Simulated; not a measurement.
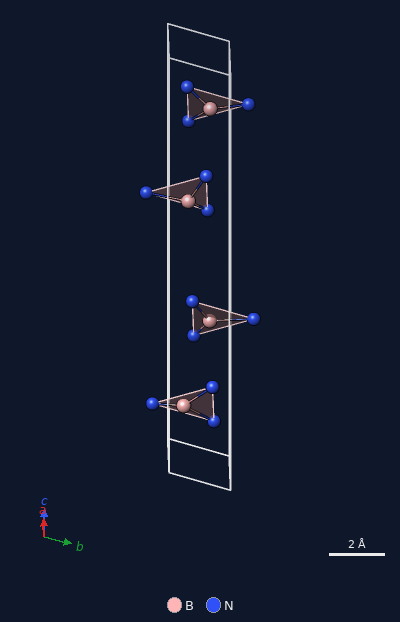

*The input geometry (polyhedral view of the cell of the calculation, set on other vectors, seen at an oblique angle; polyhedra are completed across the faces of the cell). An atom can appear more than once, as a periodic image.*

# Run report: BN, geometry relaxation (part 1 of 2)

BN (P1, 8 atoms in the cell), computed with DFT PBE, scalar-relativistic, plane waves, PAW, no spin polarisation.

The structure was made by a generator, so it may or may not be a known phase.

Input
```yaml
crystal:
  lattice:
    - [2.540433111, -0.0252559946, -0.024552949]
    - [-1.2920888884, 2.2004541416, 0.0311876683]
    - [-0.1629062075, 0.1448846199, 17.4817271701]
  atoms:
    - { symbol: B, position: [0.5888882044, 0.3369951405, 0.1174563937] }
    - { symbol: B, position: [0.7483351278, 0.4222776776, 0.6207886978] }
    - { symbol: B, position: [0.3636981518, 0.6956692578, 0.3695404372] }
    - { symbol: B, position: [0.2950898141, 0.6174553732, 0.8745624469] }
    - { symbol: "N", position: [0.3745179919, 0.6360455836, 0.1253691831] }
    - { symbol: "N", position: [0.2874165027, 0.652373268, 0.6310282345] }
    - { symbol: "N", position: [0.654304656, 0.2585858631, 0.3688026676] }
    - { symbol: "N", position: [0.6877495514, 0.3805978362, 0.8924519392] }
basis:
  ecutwfc: 420
kpoints:
  mp_grid: { grid: [6, 6, 1] }
hamiltonian:
  xc: pbe
scf:
  occupations: { method: gaussian, width: 0.1 }
  lower_state_search: "off"
output:
  forces: true
  stress: true
  eigenvalues: true
relax:
  adjacent_minimum: "off"
  f_tol: 0.025
  max_steps: 60
  cell: { stress_tol: 0.25 }
```

Machine: 1 thread of Intel Xeon @ 2.70GHz, 189 GiB of memory available, shared host.

Run as:
```bash
dft run input.yaml --threads 1 --pin off --max-ram 2560MiB --backend cpu --events-out ev --progress --plain --runs-dir out
```

What the program printed
```
Engine: dft, x86_64-unknown-linux-gnu
Pseudopotentials: kind: paw
Pseudopotential: B, paw, valence charge 3, recommended cutoff 420 eV (normal), B.paw
Pseudopotential: N, paw, valence charge 5, recommended cutoff 420 eV (normal), N.paw
Functional definition: PBE
  parameter kappa = 0.804
  parameter beta = 0.06672455060314922
  exchange = pbe_x(kappa = kappa, mu = beta*pi^2/3)
  correlation = pbe_c(beta = beta)
Crystal: 8 atoms, lattice volume = 97.139 Å³
Basis set: ecut = 420 eV, 1921 PW (Γ), exchange–correlation on 36×36×240 points (8 copies of the dense FFT grid, shifted against one another)
Bands: 24, of which v1, the nominal top of the filled ones, is band 16 counted from 1 (15 counted from 0)
Symmetry: 1 space group operations
Space group: P1 (ITA 1), of the structure as read, at distance tolerance 4.6e-5 Å
k-points: 20 of 36 (time reversal used)
Non-local potential: B, projectors of the file, l = 0: 2, l = 1: 2, l = 2: 1
Non-local potential: N, projectors of the file, l = 0: 2, l = 1: 2, l = 2: 1
PAW form: soft (Blöchl's): semilocal exchange-correlation on the pseudo side does not see the compensation charge
PAW one-centre angular grid: B, 110 points (default); XC on 64 Gauss nodes
PAW one-centre angular grid: N, 110 points (default); XC on 64 Gauss nodes
Initial density: superposition of atomic densities (neutral atoms: chi_scale 0, normalization atom), corrected by the library's trained network
Initial wavefunctions: pseudopotential atomic-orbital guess
Functional: x = pbe(κ = 0.804, μ = 0.2195149727645171), c = pbe(β = 0.06672455060314922)
SCF iter   1: F=—  HF=-2161.997467 eV  |F-HF|=—  |Δ(HF+E_count)|=         —  Δρ=6.44e-3  dr2=5.20e-2  ethr=1.77e-3  ⟨swp⟩=6.2  Hψ=2538  notcnv=0  defer=2
preconditioner: auto → none  [insulator: Δε(μ)=1.274 eV  Ē_g=14.397 eV  σ=0.100 eV  W_gap=1.00  n_scr=12 (ndim 8)  ℏωp=21.3 eV  f_vac=0.253  D(μ)=0.00/eV (n_scr^D=0)  ε∞_Penn≈3.2]
SCF iter   2: F=—  HF=-2161.997636 eV  |F-HF|=—  |Δ(HF+E_count)|=   1.69e-4  Δρ=4.64e-3  dr2=2.98e-2  ethr=1.63e-4  ⟨swp⟩=2.0  Hψ=936  notcnv=0  defer=37
SCF iter   3: F=—  HF=-2161.992693 eV  |F-HF|=—  |Δ(HF+E_count)|=   4.94e-3  Δρ=1.95e-3  dr2=2.67e-3  ethr=9.32e-5  ⟨swp⟩=2.0  Hψ=718  notcnv=0  defer=37
SCF iter   4: F=—  HF=-2161.993604 eV  |F-HF|=—  |Δ(HF+E_count)|=   9.11e-4  Δρ=7.68e-4  dr2=3.21e-4  ethr=8.36e-6  ⟨swp⟩=2.2  Hψ=777  notcnv=0  defer=33
SCF iter   5: F=—  HF=-2161.993856 eV  |F-HF|=—  |Δ(HF+E_count)|=   2.52e-4  Δρ=1.96e-4  dr2=1.77e-5  ethr=1.00e-6  ⟨swp⟩=2.0  Hψ=664  notcnv=0  defer=33
SCF iter   6: F=—  HF=-2161.993891 eV  |F-HF|=—  |Δ(HF+E_count)|=   3.49e-5  Δρ=6.04e-5  dr2=2.63e-6  ethr=5.52e-8  ⟨swp⟩=2.0  Hψ=681  notcnv=0  defer=33
SCF iter   7: F=—  HF=-2161.993893 eV  |F-HF|=—  |Δ(HF+E_count)|=   1.76e-6  Δρ=1.93e-5  dr2=2.34e-7  ethr=8.23e-9  ⟨swp⟩=2.1  Hψ=635  notcnv=0  defer=33
SCF iter   8: F=-2161.993893 eV  HF=-2161.993893 eV  |F-HF|=3.63e-9  |Δ(HF+E_count)|=   1.73e-7  Δρ=5.33e-6  dr2=2.84e-8  ethr=3.13e-10  ⟨swp⟩=10.9  Hψ=2297  notcnv=0
SCF 1 converged in 8 iterations: F = -2161.993893 eV  dr2 = 2.84e-8
  greatest PAW one-centre occupation: 0.817 electrons in one spin orbital (limit 2), on the N atom at site 4 (counted from 0), in its partial waves of l = 0
relax step   1: F+E_penalty+E_count = -2161.99389280 eV  Δ(F+E_penalty+E_count) = +0.000e0 eV  max|allowed force component| = 1.715e1 eV/Å  Δτ_max = 0.0000 Å  P = +17.375 GPa  Ω = 97.139 Å³  (8 SCF iters, dr2 threshold 1.00e-7 eV, accepted)
Crystal: 8 atoms, lattice volume = 101.273 Å³
Basis set: ecut = 420 eV, 2037 PW (Γ), exchange–correlation on 36×36×240 points (8 copies of the dense FFT grid, shifted against one another)
Initial density: handed on by an earlier stage of this run
Initial wavefunctions: those handed on with the density
SCF iter   1: F=—  HF=-2168.063503 eV  |F-HF|=—  |Δ(HF+E_count)|=         —  Δρ=4.02e-2  dr2=1.28e0  ethr=3.10e-3  ⟨swp⟩=7.0  Hψ=2551  notcnv=0  defer=1
preconditioner: auto → none  [insulator: Δε(μ)=2.568 eV  Ē_g=14.206 eV  σ=0.100 eV  W_gap=1.00  n_scr=12 (ndim 8)  ℏωp=20.9 eV  f_vac=0.266  D(μ)=0.00/eV (n_scr^D=0)  ε∞_Penn≈3.2]
SCF iter   2: F=—  HF=-2167.590933 eV  |F-HF|=—  |Δ(HF+E_count)|=   4.73e-1  Δρ=1.41e-2  dr2=1.18e-1  ethr=3.10e-3  ⟨swp⟩=2.2  Hψ=1030  notcnv=0  defer=71
SCF iter   3: F=—  HF=-2167.567863 eV  |F-HF|=—  |Δ(HF+E_count)|=   2.31e-2  Δρ=5.50e-3  dr2=2.93e-2  ethr=3.68e-4  ⟨swp⟩=2.2  Hψ=935  notcnv=0  defer=74
SCF iter   4: F=—  HF=-2167.561706 eV  |F-HF|=—  |Δ(HF+E_count)|=   6.16e-3  Δρ=1.68e-3  dr2=9.42e-4  ethr=9.15e-5  ⟨swp⟩=2.0  Hψ=792  notcnv=0  defer=74
SCF iter   5: F=—  HF=-2167.562226 eV  |F-HF|=—  |Δ(HF+E_count)|=   5.20e-4  Δρ=4.49e-4  dr2=2.87e-4  ethr=2.94e-6  ⟨swp⟩=2.0  Hψ=776  notcnv=0  defer=71
SCF iter   6: F=—  HF=-2167.562193 eV  |F-HF|=—  |Δ(HF+E_count)|=   3.38e-5  Δρ=9.89e-5  dr2=8.22e-6  ethr=8.97e-7  ⟨swp⟩=2.0  Hψ=625  notcnv=0  defer=71
SCF iter   7: F=-2167.562195 eV  HF=-2167.562194 eV  |F-HF|=1.53e-7  |Δ(HF+E_count)|=   1.77e-6  Δρ=3.10e-5  dr2=5.06e-7  ethr=2.50e-9  ⟨swp⟩=12.4  Hψ=2807  notcnv=0
SCF 2 converged in 7 iterations: F = -2167.562195 eV  dr2 = 5.06e-7
  greatest PAW one-centre occupation: 0.794 electrons in one spin orbital (limit 2), on the N atom at site 4 (counted from 0), in its partial waves of l = 0
relax step   2: F+E_penalty+E_count = -2167.56219451 eV  Δ(F+E_penalty+E_count) = -5.568e0 eV  max|allowed force component| = 6.728e0 eV/Å  Δτ_max = 0.1843 Å  P = -9.070 GPa  Ω = 101.273 Å³  energy of the carried Pulay correction = -1.242e-2 eV  (7 SCF iters, dr2 threshold 8.00e-7 eV, accepted)
Crystal: 8 atoms, lattice volume = 95.216 Å³
Basis set: ecut = 420 eV, 1871 PW (Γ), exchange–correlation on 36×36×240 points (8 copies of the dense FFT grid, shifted against one another)
iter 1 solved again at ethr=2.41e-3 eV; its pass at ethr=3.10e-3 eV (dr2=7.72e-1 eV) is discarded
SCF iter   1: F=—  HF=-2170.021488 eV  |F-HF|=—  |Δ(HF+E_count)|=         —  Δρ=3.19e-2  dr2=7.75e-1  ethr=2.41e-3  ⟨swp⟩=1.0  Hψ=3115  notcnv=0
preconditioner: auto → none  [insulator: Δε(μ)=4.635 eV  Ē_g=15.460 eV  σ=0.100 eV  W_gap=1.00  n_scr=12 (ndim 8)  ℏωp=21.5 eV  f_vac=0.242  D(μ)=0.00/eV (n_scr^D=0)  ε∞_Penn≈2.9]
SCF iter   2: F=—  HF=-2169.748767 eV  |F-HF|=—  |Δ(HF+E_count)|=   2.73e-1  Δρ=1.18e-2  dr2=9.03e-2  ethr=2.41e-3  ⟨swp⟩=3.5  Hψ=1041  notcnv=0  defer=5
SCF iter   3: F=—  HF=-2169.729286 eV  |F-HF|=—  |Δ(HF+E_count)|=   1.95e-2  Δρ=4.50e-3  dr2=2.10e-2  ethr=2.82e-4  ⟨swp⟩=2.0  Hψ=941  notcnv=0  defer=60
SCF iter   4: F=—  HF=-2169.724618 eV  |F-HF|=—  |Δ(HF+E_count)|=   4.67e-3  Δρ=1.24e-3  dr2=6.66e-4  ethr=6.57e-5  ⟨swp⟩=2.0  Hψ=666  notcnv=0  defer=61
SCF iter   5: F=—  HF=-2169.724788 eV  |F-HF|=—  |Δ(HF+E_count)|=   1.70e-4  Δρ=4.54e-4  dr2=1.89e-4  ethr=2.08e-6  ⟨swp⟩=2.0  Hψ=638  notcnv=0  defer=61
SCF iter   6: F=—  HF=-2169.724767 eV  |F-HF|=—  |Δ(HF+E_count)|=   2.10e-5  Δρ=6.52e-5  dr2=1.97e-6  ethr=5.92e-7  ⟨swp⟩=2.1  Hψ=637  notcnv=0  defer=61
SCF iter   7: F=-2169.724768 eV  HF=-2169.724769 eV  |F-HF|=1.26e-7  |Δ(HF+E_count)|=   1.14e-6  Δρ=1.62e-5  dr2=2.33e-7  ethr=2.50e-9  ⟨swp⟩=15.7  Hψ=2856  notcnv=0
SCF 3 converged in 7 iterations: F = -2169.724768 eV  dr2 = 2.33e-7
  greatest PAW one-centre occupation: 0.795 electrons in one spin orbital (limit 2), on the N atom at site 4 (counted from 0), in its partial waves of l = 0
relax step   3: F+E_penalty+E_count = -2169.72476846 eV  Δ(F+E_penalty+E_count) = -2.163e0 eV  max|allowed force component| = 4.080e-2 eV/Å  Δτ_max = 0.1145 Å  P = -0.728 GPa  Ω = 95.216 Å³  energy of the carried Pulay correction = +5.960e-3 eV  (7 SCF iters, dr2 threshold 8.00e-7 eV, accepted)
Crystal: 8 atoms, lattice volume = 95.874 Å³
Basis set: ecut = 420 eV, 1887 PW (Γ), exchange–correlation on 36×36×240 points (8 copies of the dense FFT grid, shifted against one another)
iter 1 solved again at ethr=3.41e-6 eV; its pass at ethr=3.10e-3 eV (dr2=1.09e-3 eV) is discarded
SCF iter   1: F=—  HF=-2169.723997 eV  |F-HF|=—  |Δ(HF+E_count)|=         —  Δρ=1.02e-3  dr2=1.09e-3  ethr=3.41e-6  ⟨swp⟩=2.0  Hψ=2809  notcnv=0
preconditioner: auto → none  [insulator: Δε(μ)=4.285 eV  Ē_g=15.251 eV  σ=0.100 eV  W_gap=1.00  n_scr=12 (ndim 8)  ℏωp=21.5 eV  f_vac=0.265  D(μ)=0.00/eV (n_scr^D=0)  ε∞_Penn≈3.0]
SCF iter   2: F=—  HF=-2169.723880 eV  |F-HF|=—  |Δ(HF+E_count)|=   1.18e-4  Δρ=4.81e-4  dr2=2.25e-4  ethr=3.40e-6  ⟨swp⟩=2.1  Hψ=647  notcnv=0
SCF iter   3: F=—  HF=-2169.723883 eV  |F-HF|=—  |Δ(HF+E_count)|=   3.21e-6  Δρ=2.32e-4  dr2=5.08e-5  ethr=7.03e-7  ⟨swp⟩=2.2  Hψ=666  notcnv=0
SCF iter   4: F=—  HF=-2169.723888 eV  |F-HF|=—  |Δ(HF+E_count)|=   4.75e-6  Δρ=4.57e-5  dr2=1.07e-6  ethr=1.59e-7  ⟨swp⟩=2.3  Hψ=691  notcnv=0
SCF iter   5: F=-2169.723888 eV  HF=-2169.723888 eV  |F-HF|=1.99e-7  |Δ(HF+E_count)|=   7.75e-7  Δρ=2.06e-5  dr2=3.38e-7  ethr=2.50e-9  ⟨swp⟩=11.7  Hψ=2563  notcnv=0
SCF 4 converged in 5 iterations: F = -2169.723888 eV  dr2 = 3.38e-7
  greatest PAW one-centre occupation: 0.796 electrons in one spin orbital (limit 2), on the N atom at site 4 (counted from 0), in its partial waves of l = 0
relax step   4: F+E_penalty+E_count = -2169.72388824 eV  Δ(F+E_penalty+E_count) = +8.802e-4 eV  max|allowed force component| = 1.489e-3 eV/Å  Δτ_max = 0.0039 Å  P = -0.085 GPa  Ω = 95.874 Å³  energy of the carried Pulay correction = +3.907e-3 eV  (5 SCF iters, dr2 threshold 8.00e-7 eV, accepted)
Initial wavefunctions: pseudopotential atomic-orbital guess (no wavefunctions were taken with the density)
iter 1 solved again at ethr=9.06e-8 eV; its pass at ethr=3.10e-3 eV (dr2=2.90e-5 eV) is discarded
SCF iter   1: F=—  HF=-2169.721156 eV  |F-HF|=—  |Δ(HF+E_count)|=         —  Δρ=9.97e-5  dr2=1.17e-6  ethr=9.06e-8  ⟨swp⟩=4.0  Hψ=3908  notcnv=0
preconditioner: auto → none  [insulator: Δε(μ)=4.301 eV  Ē_g=15.259 eV  σ=0.100 eV  W_gap=1.00  n_scr=12 (ndim 8)  ℏωp=21.5 eV  f_vac=0.262  D(μ)=0.00/eV (n_scr^D=0)  ε∞_Penn≈3.0]
SCF iter   2: F=—  HF=-2169.721164 eV  |F-HF|=—  |Δ(HF+E_count)|=   8.50e-6  Δρ=5.03e-5  dr2=2.98e-7  ethr=3.66e-9  ⟨swp⟩=2.0  Hψ=791  notcnv=0
SCF iter   3: F=—  HF=-2169.721166 eV  |F-HF|=—  |Δ(HF+E_count)|=   1.69e-6  Δρ=1.20e-5  dr2=2.66e-7  ethr=9.32e-10  ⟨swp⟩=2.0  Hψ=798  notcnv=0
SCF iter   4: F=-2169.721166 eV  HF=-2169.721166 eV  |F-HF|=9.30e-10  |Δ(HF+E_count)|=   1.57e-8  Δρ=1.92e-6  dr2=1.21e-9  ethr=6.25e-12  ⟨swp⟩=6.0  Hψ=2462  notcnv=0
SCF 5 converged in 4 iterations: F = -2169.721166 eV  dr2 = 1.21e-9
relax step   5: F+E_penalty+E_count = -2169.72116599 eV  Δ(F+E_penalty+E_count) = +2.722e-3 eV  max|allowed force component| = 2.461e-3 eV/Å  Δτ_max = 0.0000 Å  P = -0.182 GPa  Ω = 95.874 Å³  stress off target by 3.15e-1 GPa  SCF on the basis re-selected at this cell (its energy is not comparable with the rows above)  (4 SCF iters)
basis re-selected at this cell: Δ(F+E_penalty+E_count) = +2.722e-3 eV, ΔP = -0.096 GPa vs the last step (what re-selecting the basis moved, of the pressure what is left beyond the Pulay correction that the steps carried, after the strain that the cell walked since its last selection, with what the two solves' SCF thresholds leave and, on support functions, any second-order correction that the steps lacked; it is no measure of the basis error at this ecutwfc). This SCF's stress stands 3.15e-1 GPa from its target on what of the cell is left free (relax.cell.stress_tol is 2.50e-1 GPa) and its largest allowed force component is 2.46e-3 eV/Å (relax.f_tol is 2.50e-2 eV/Å): not within both, so this SCF does not close the relaxation
Crystal: 8 atoms, lattice volume = 95.856 Å³
iter 1 solved again at ethr=2.82e-6 eV; its pass at ethr=3.10e-3 eV (dr2=9.02e-4 eV) is discarded
SCF iter   1: F=—  HF=-2169.721519 eV  |F-HF|=—  |Δ(HF+E_count)|=         —  Δρ=1.01e-3  dr2=9.98e-4  ethr=2.82e-6  ⟨swp⟩=2.0  Hψ=2173  notcnv=0
preconditioner: auto → none  [insulator: Δε(μ)=4.303 eV  Ē_g=15.265 eV  σ=0.100 eV  W_gap=1.00  n_scr=12 (ndim 8)  ℏωp=21.5 eV  f_vac=0.262  D(μ)=0.00/eV (n_scr^D=0)  ε∞_Penn≈3.0]
SCF iter   2: F=—  HF=-2169.721309 eV  |F-HF|=—  |Δ(HF+E_count)|=   2.10e-4  Δρ=3.48e-4  dr2=2.42e-4  ethr=2.82e-6  ⟨swp⟩=2.0  Hψ=698  notcnv=0
SCF iter   3: F=—  HF=-2169.721252 eV  |F-HF|=—  |Δ(HF+E_count)|=   5.72e-5  Δρ=2.50e-4  dr2=2.88e-5  ethr=7.57e-7  ⟨swp⟩=2.0  Hψ=642  notcnv=0
SCF iter   4: F=—  HF=-2169.721251 eV  |F-HF|=—  |Δ(HF+E_count)|=   1.11e-6  Δρ=6.04e-5  dr2=1.38e-6  ethr=8.99e-8  ⟨swp⟩=2.0  Hψ=736  notcnv=0
SCF iter   5: F=-2169.721251 eV  HF=-2169.721251 eV  |F-HF|=7.67e-8  |Δ(HF+E_count)|=   3.69e-7  Δρ=1.37e-5  dr2=1.39e-7  ethr=7.76e-10  ⟨swp⟩=9.1  Hψ=2449  notcnv=0
SCF 6 converged in 5 iterations: F = -2169.721251 eV  dr2 = 1.39e-7
relax step   6: F+E_penalty+E_count = -2169.72125093 eV  Δ(F+E_penalty+E_count) = -8.494e-5 eV  max|allowed force component| = 5.376e-3 eV/Å  Δτ_max = 0.0063 Å  P = -0.034 GPa  Ω = 95.856 Å³  energy of the carried Pulay correction = +2.301e-5 eV  (5 SCF iters, dr2 threshold 2.48e-7 eV, accepted)
iter 1 solved again at ethr=1.20e-7 eV; its pass at ethr=3.10e-3 eV (dr2=3.83e-5 eV) is discarded
SCF iter   1: F=—  HF=-2169.721306 eV  |F-HF|=—  |Δ(HF+E_count)|=         —  Δρ=1.46e-5  dr2=1.51e-7  ethr=1.20e-7  ⟨swp⟩=4.0  Hψ=3895  notcnv=0
preconditioner: auto → none  [insulator: Δε(μ)=4.300 eV  Ē_g=15.263 eV  σ=0.100 eV  W_gap=1.00  n_scr=12 (ndim 8)  ℏωp=21.5 eV  f_vac=0.262  D(μ)=0.00/eV (n_scr^D=0)  ε∞_Penn≈3.0]
SCF iter   2: F=—  HF=-2169.721303 eV  |F-HF|=—  |Δ(HF+E_count)|=   2.43e-6  Δρ=6.31e-6  dr2=4.14e-8  ethr=4.73e-10  ⟨swp⟩=2.9  Hψ=857  notcnv=0
SCF iter   3: F=—  HF=-2169.721303 eV  |F-HF|=—  |Δ(HF+E_count)|=  6.42e-10  Δρ=3.69e-6  dr2=4.21e-9  ethr=1.29e-10  ⟨swp⟩=2.4  Hψ=715  notcnv=0
SCF iter   4: F=-2169.721303 eV  HF=-2169.721303 eV  |F-HF|=1.79e-10  |Δ(HF+E_count)|=   1.01e-8  Δρ=9.89e-7  dr2=7.63e-10  ethr=6.25e-12  ⟨swp⟩=6.8  Hψ=2039  notcnv=0
SCF 7 converged in 4 iterations: F = -2169.721303 eV  dr2 = 7.63e-10
relax step   7: F+E_penalty+E_count = -2169.72130309 eV  Δ(F+E_penalty+E_count) = -5.217e-5 eV  max|allowed force component| = 5.388e-3 eV/Å  Δτ_max = 0.0000 Å  P = -0.034 GPa  Ω = 95.856 Å³  stress off target by 4.90e-2 GPa  SCF on the basis re-selected at this cell (its energy is not comparable with the rows above)  (4 SCF iters)
```

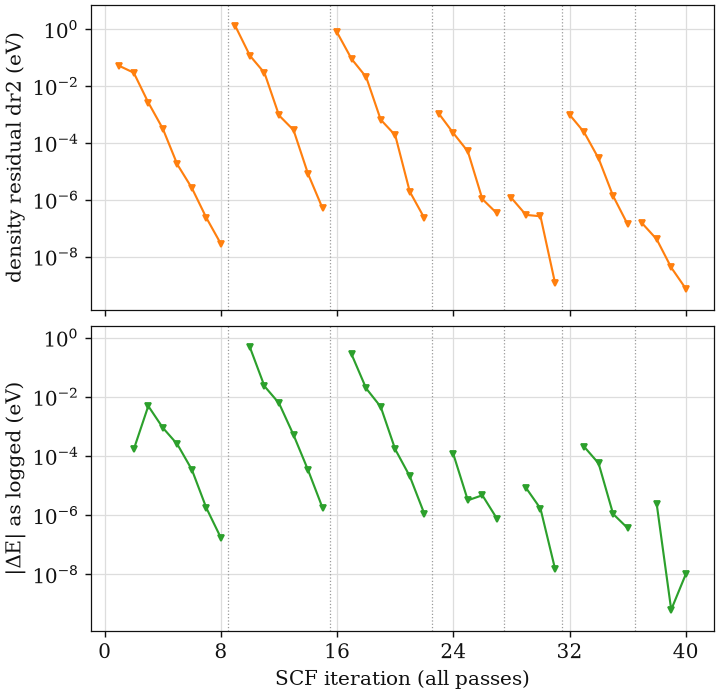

*Convergence of the self-consistent field: density residual dr2 and size of the energy change against the SCF iteration. The dotted lines part the SCF passes of the relaxation: geometry steps, rejected trials and re-solves on a re-selected basis.*

The 7 passes take 4 to 8 iterations each, 40 in all.

Timing: the PBE cell relaxation behind this (8 atoms in its input) took 26 s of wall time on one thread of Intel Xeon at 2.7 GHz. The machine was shared with other jobs. The program was a development build.
